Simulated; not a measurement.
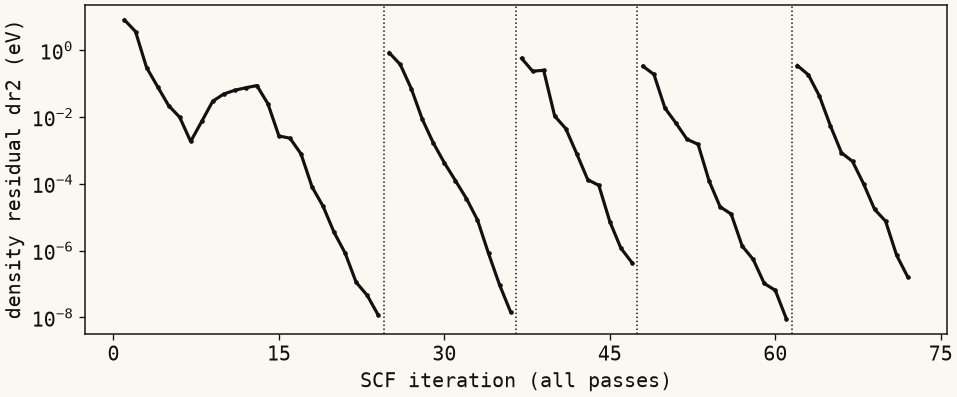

Figure. SCF iterations of a calculation: density residual dr2. The run: HfZrS3 (P1, 10 atoms in the cell), by the program, DFT PBE, scalar-relativistic, plane waves, PAW; cutoff 420 eV, 4×4×2 k-mesh, Gaussian smearing of 0.2 eV, collinear spins. Each stretch between dotted lines is the SCF of one geometry step of a relaxation. dr2 is the charge part; the magnetisation has a residual of its own.

It did not finish: the time limit cut it off after 72 iterations in all. There are 5 passes, of 24, 12, 11, 14 and 11 iterations. In pass 5, the residual is still falling at the last step (down to 1.6 × 10⁻⁷). The program keeps the magnetisation out of the quasi-Newton mixer until iteration 13 and then restarts the mixer with it. The residual starts near 8 and ends near 2 × 10⁻⁷ eV.

Timing: the PBE cell relaxation behind this (10 atoms in its input) was stopped at its time limit after 9.2 min of wall time on one thread of Arm Neoverse V1, with a peak memory of 0.84 GiB. The host was shared, so the time is rough. The program was a development build.
